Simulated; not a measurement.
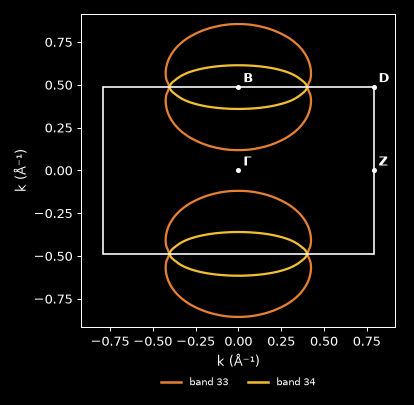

Constant-energy contours of a PdCl$_{2}$ monolayer (space group of the slab cell P2_1/c), 0.30 eV above the conduction-band minimum (one colour a band).

Computed with an electronic-structure code, DFT PBE, scalar-relativistic, plane waves, PAW; levels and slopes on a dense k mesh at the converged density. No spin polarisation. The levels come from a k mesh of 38×24×1 points. Unrelaxed database geometry. The cell comes from a database of computed structures, not from a measurement.

Masses come from a second pass at points close to the extrema; at the energies drawn a band may no longer be parabolic.

Question: Where are the valleys, how many are there, and what are their masses?

Answer: Band 33 forms the conduction edge; band 34 begins 0.03 eV higher (at B). The surfaces also take in B, where this band lies 0.03 eV above its edge, so they needn't be separate pockets. Within this energy: two equivalent minima on the B–Γ line, principal masses 0.53 and 1.58 mₑ.

Question: And the gap?

Answer: The gap is indirect, 0.93 eV at this level of theory (semilocal functionals give gaps that are too small, and can reorder valleys that lie close).

Spin-orbit coupling, left out here, can change the gap, its kind, the place of the band edges and the masses, since the compound holds Pd.

Time for the whole run: 2.2 min on 2 threads of Arm Neoverse V2 (shared host), peak memory 1.9 GiB.
